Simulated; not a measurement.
# Bands by layer and vacuum level of monolayer T-SnO2, part 3 of 3

Aim: the bands that angle-resolved photoemission would see on monolayer T-SnO2, and the vacuum level. Spin–orbit coupling is left out of the bands unless a step names it.

DFT, r2SCAN, plane-wave PAW, default files, scalar-relativistic.

So far, gap on the k-mesh (eV): step 2 (the crystal that the slab is cut from) 2.61.

### Step 5. Maps in the surface zone

Analysers record intensity over the zone at fixed energy, so the same weights are taken on a square grid of wave vectors.

input.yaml reads:

```yaml
crystal:
  lattice:
    - [3.2305756169, -3.0e-10, 0.0]
    - [-1.6152878082, 2.7977605532, 0.0]
    - [0.0, 0.0, 17.0316038511]
  atoms:
    - { symbol: O, position: [0.3333333333, 0.6666666667, 0.5570674281] }
    - { symbol: Sn, position: [0.0, 0.0, 0.5] }
    - { symbol: O, position: [0.6666666667, 0.3333333333, 0.4429325719] }
kpoints:
  mp_grid: { grid: [12, 12, 1] }
scf:
  occupations: { method: fermi_dirac, width: 0.02 }
  n_extra_bands: 8
hamiltonian:
  xc: r2scan
  pseudopotentials: { kind: paw }
output:
  forces: true
  write_potential: true
  volumetric_format: []
  eigenstates:
    kpoints:
      - [0.2842864, -0.2619694, 0.0]
      - [0.3737506, -0.3067015, 0.0]
      - [0.4632148, -0.3514336, 0.0]
      - [-0.447321, -0.3961657, 0.0]
      - [-0.3578568, -0.4408978, 0.0]
      - [-0.2683926, -0.4856299, 0.0]
      # [... 73 more points ...]
      - [-0.0894642, 0.0447321, 0.0]
      - [0.0, 0.0, 0.0]
    e_range: [-3.0, 1.5]
    unfold:
      supercell_matrix: [[1, 0, 0], [0, 1, 0], [0, 0, 1]]
      layers:
        axis: 3
        edges: [0.2055, 0.411001, 0.425679, 0.574321, 0.588999, 0.7945]
```

Run with:

```sh
dft run input.yaml --threads 2 --pin off --max-ram 4096MiB --backend cpu --events-out ev --progress --plain --runs-dir out
```

Numbers of over 12 decimals in the logs are rounded to 6 here.

What it wrote:

```text
[...]
Crystal: 3 atoms, lattice volume = 153.938 Å³
Basis set: ecut = 500 eV, 3885 PW (Γ), exchange–correlation on 96×96×500 points (64 copies of the dense FFT grid, shifted against one another)
Bands: 21, of which v1, the nominal top of the filled ones, is band 13 counted from 1 (12 counted from 0)
Symmetry: 12 space group operations
[...]
k-points: 19 of 144
[...]
SCF iter   1: F=—  HF=-7175.427552 eV  |F-HF|=—  |Δ(HF+E_count)|=         —  Δρ=5.09e-3  dr2=3.15e-2  dr2_τ=1.21e-1  ethr=1.77e-3  ⟨swp⟩=8.3  Hψ=2508  notcnv=0  defer=2
[...]
SCF iter   6: F=-7175.480185 eV  HF=-7175.480185 eV  |F-HF|=1.34e-8  |Δ(HF+E_count)|=   1.55e-6  Δρ=4.49e-6  dr2=1.87e-8  dr2_τ=3.05e-9  ethr=3.85e-10  ⟨swp⟩=19.9  Hψ=3806  notcnv=0
SCF 1 converged in 6 iterations: F = -7175.480185 eV  dr2 = 1.87e-8
[...]
SCF converged after 6 iterations
Free energy (F): -7175.480185 eV
[...]
Internal energy: -7175.480185 eV  (E = F + TS)
E sigma→0 (E₀):  -7175.480185 eV
Fermi energy:    -2.967985 eV
[...]
--- Forces (eV/Å), atoms counted from 1 ---
  atom   1  O      0.00000000     0.00000000     0.00461442
  atom   2  Sn    -0.00000000    -0.00000000     0.00000000
  atom   3  O     -0.00000000    -0.00000000    -0.00461442
  max |Σ_I F_I| component: 2.78e-17 eV/Å
--- Band table (eV; the first three rows and the last of 19) ---
  k-point 0: bands = [... 9 lower, -5.8403, -5.4011, -5.4011, -5.2235, -1.4042, 1.9472, 3.9926, 4.2810, ... 4 higher]
  k-point 1: bands = [... 9 lower, -6.0590, -5.6096, -5.2820, -4.9878, -1.0391, 2.1775, 4.1125, 4.4225, ... 4 higher]
  k-point 2: bands = [... 9 lower, -6.4705, -5.7797, -5.1348, -4.8346, -0.1968, 2.7232, 4.4534, 4.8456, ... 4 higher]
  k-point 18: bands = [... 9 lower, -8.1859, -7.1199, -4.7054, -4.7054, 2.5863, 5.9447, 7.0433, 7.0433, ... 4 higher]
```

Run time: 13 s. Hardware: 2 threads of Arm Neoverse V2, shared host; peak memory 0.7 GiB.

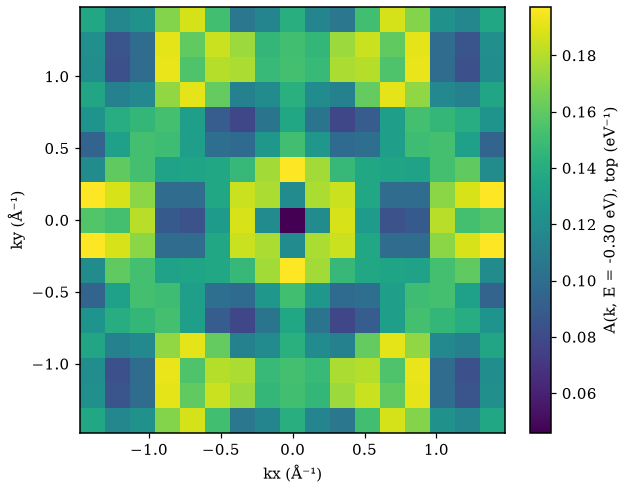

A(k, E = -0.30 eV), top over kx and ky. Zero: valence-band maximum; centre [0, 0, 0]; axes [1, 0, 0], [0, 1, 0].

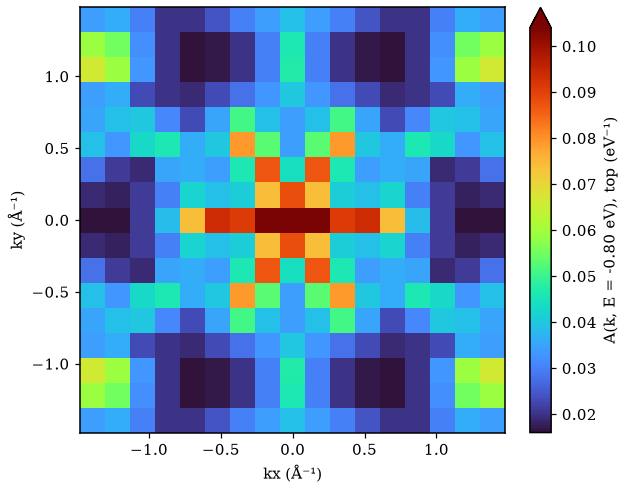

A(k, E = -0.80 eV), top over kx and ky. Zero: valence-band maximum; centre [0, 0, 0]; axes [1, 0, 0], [0, 1, 0].

Levels are drawn here with a half width of 0.15 eV, so heights of A(k,E) don't compare between steps with other widths.

In the map at -0.30 eV the intensity peaks 0.35 Å⁻¹ from the map's centre (the map runs past the first zone), and 100 % of the points pass 30 % of that peak; the grid step of 0.17 Å⁻¹ is coarse against sharp contours.

### Step 6. Other settings

This step: DFT, r2SCAN, plane-wave PAW, default files, scalar-relativistic; changed: kpoints.mp_grid.shift = [0.5, 0.5, 0.0], accuracy = "low".

Other settings are tried.

input.yaml, the sections that differ from step 5:

```yaml
kpoints:
  mp_grid: { grid: [12, 12, 1], shift: [0.5, 0.5, 0.0] }
output:
  forces: true
  write_potential: true
  volumetric_format: []
  dos:
    projected: true
    de: 0.05
    e_range: [-30, 12]
    method: { smearing: { sigma: 0.12, scheme: gaussian } }
accuracy: low
# crystal, scf, hamiltonian: as in step 5
```

What it wrote:

```text
Warning: crystal.symmetry: narrowed to the stabiliser of the k-point mesh — unitary ops 12 → 4; excluded 8 operations that carry a point of the 12×12×1 mesh (shift [0.5, 0.5, 0]) off the mesh (the run samples exactly the mesh kpoints.mp_grid names, as under crystal.symmetry.detect: false, and its converged state has the mesh's symmetry, not the crystal's; ε∞, the Born charges and the force constants of a linear response (`dielectric:` by the response, `phonons.method: dfpt`) are averaged over those of the crystal's operations that the state keeps within a tolerance, where `mesh_tensors`, `unaveraged_element` or `gamma_mean_max_change_ev_ang2` stands beside them; [rest of the remark cut]
settings of this run that can trade accuracy for cost: accuracy: low. Do not mix this run's numbers with those of runs without the same settings; the input reference describes each key
[...]
Crystal: 3 atoms, lattice volume = 153.938 Å³
Basis set: ecut = 500 eV, 3885 PW (Γ), exchange–correlation on 72×72×375 points (27 copies of the dense FFT grid, shifted against one another)
Bands: 21, of which v1, the nominal top of the filled ones, is band 13 counted from 1 (12 counted from 0)
Symmetry: 4 space group operations
k-points: 42 of 144
[...]
SCF iter   1: F=—  HF=-7175.427373 eV  |F-HF|=—  |Δ(HF+E_count)|=         —  Δρ=5.09e-3  dr2=3.15e-2  dr2_τ=1.21e-1  ethr=1.77e-3  ⟨swp⟩=8.4  Hψ=5607  notcnv=0  defer=2
[...]
SCF iter   6: F=-7175.480093 eV  HF=-7175.480093 eV  |F-HF|=1.23e-8  |Δ(HF+E_count)|=   1.42e-6  Δρ=4.44e-6  dr2=1.73e-8  dr2_τ=2.75e-9  ethr=3.85e-10  ⟨swp⟩=19.8  Hψ=8387  notcnv=0
SCF 1 converged in 6 iterations: F = -7175.480093 eV  dr2 = 1.73e-8
[...]
SCF converged after 6 iterations
Free energy (F): -7175.480093 eV
[...]
Internal energy: -7175.480093 eV  (E = F + TS)
E sigma→0 (E₀):  -7175.480093 eV
Fermi energy:    -2.926618 eV
[...]
--- Forces (eV/Å), atoms counted from 1 ---
  atom   1  O     -0.00000002     0.00000001     0.00462907
  atom   2  Sn     0.00000000     0.00000000     0.00000000
  atom   3  O      0.00000002    -0.00000001    -0.00462907
  max |Σ_I F_I| component: 0.00e0 eV/Å
--- Band table (eV; the first three rows and the last of 42) ---
  k-point 0: bands = [... 9 lower, -6.0830, -5.5444, -5.3283, -5.0156, -1.1250, 2.1226, 4.0825, 4.3869, ... 4 higher]
  k-point 1: bands = [... 9 lower, -6.4339, -5.6760, -5.2062, -4.8540, -0.3784, 2.6126, 4.3706, 4.7410, ... 4 higher]
  k-point 2: bands = [... 9 lower, -6.8283, -5.8066, -5.0904, -4.7669, 0.5359, 3.1736, 4.8193, 5.3458, ... 4 higher]
  k-point 41: bands = [... 9 lower, -7.6315, -5.7075, -4.9423, -4.7365, 1.6661, 3.7100, 6.5896, 7.4769, ... 4 higher]
[...]
```

The job ended after 7.2 s (2 threads; peak memory 0.56 GiB; 14 s of CPU time).

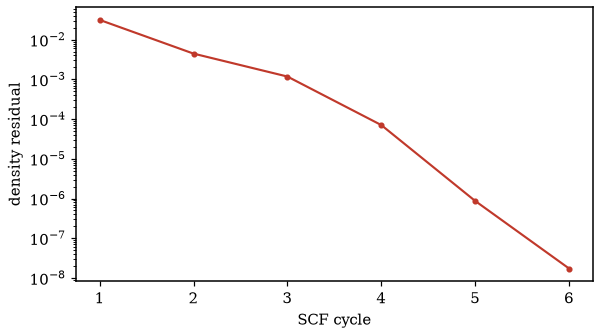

Residual by cycle in this run.

The run finished with changed settings (kpoints.mp_grid.shift = [0.5, 0.5, 0.0] and accuracy = "low"); it serves as a test.

The two runs compared:

| quantity | this run | sound run | difference |
| --- | --- | --- | --- |
| free energy (eV) | -7175.5 | -7175.5 | 9.3e-5 |
| energy at zero smearing (eV) | -7175.5 | -7175.5 | 9.3e-5 |
| Fermi energy (eV) | -2.9266 | -2.9680 | 0.0414 |
| symmetry operations | 4 | 12 | -8 |
| gap on the k-mesh (eV) | 3.2837 | 3.1783 | 0.105 |
| ionisation potential, upper face (eV) | 8.5931 | 8.5845 | 0.00860 |
| upper vacuum level less the lowest empty level (Kohn–Sham affinity) (eV) | 5.3094 | 5.4062 | -0.0968 |
| ionisation potential, lower face (eV) | 8.5931 | 8.5845 | 0.00860 |

One result that differs is the gap on the k-mesh, 3.28 eV against 3.18 eV.

### Step 7. What came out

```json
{
  "ionisation potential": "8.58 eV",
  "electron affinity (Kohn–Sham)": "5.41 eV"
}
```

What this shows: The valence top of monolayer T-SnO2 lies 8.58 eV below the vacuum and the lowest empty level 5.41 eV. The gap on the path is indirect, from a point between K and Γ to Γ. The scalar-relativistic gap is 0.57 eV wider than in the crystal as given, the usual direction, since the bands that disperse along the stacking narrow in few sheets; relaxation of the sheet may add to it. At 1486.7 eV the valence spectrum has its highest listed peaks within 13 eV at 0.1 eV (O 2p), 0.4 eV (O 2p), 3.5 eV (mixed, Sn 5p leading), 3.9 eV (mixed, Sn 5p leading) and 6.2 eV (Sn 5s), and the deeper Sn 4d line at 20.1 eV is higher still (without the spin–orbit splitting that a measurement shows). The shell named is the one with most of the intensity, cross sections included, not always the one with most states there. In the main run, from 1486.7 eV towards hard X-rays the Sn 5s share grows by 10 points, as its cross section falls more slowly with photon energy than those of the shells it gains on. The structure comes from a computed Materials Project entry, not from a measurement. The in-plane lattice is the parent's, not this functional's own, and band edges are sensitive to such strain. Semilocal functionals put filled localised shells such as Sn 4d too near the top of the filled states. Spin–orbit coupling is left out, which matters for the heavy atoms here. The affinity uses the Kohn–Sham gap, which is too small, so the true affinity is lower and the true ionisation potential usually higher.

[Logs are printed without paths, hosts, clocks, repeated set-up lines and the standing remarks that a program may print on its own settings, such as how far it seeks lower states.]

[Hosts, paths, dates, database ids (printed as entryN), source tags and the programs' standing remarks are cut or masked in the printed files.]

[Maps of the electrostatic potential energy from the program leave out the sawtooth potential of an applied field or a dipole correction, so their vacuum need not be flat; work functions include it.]
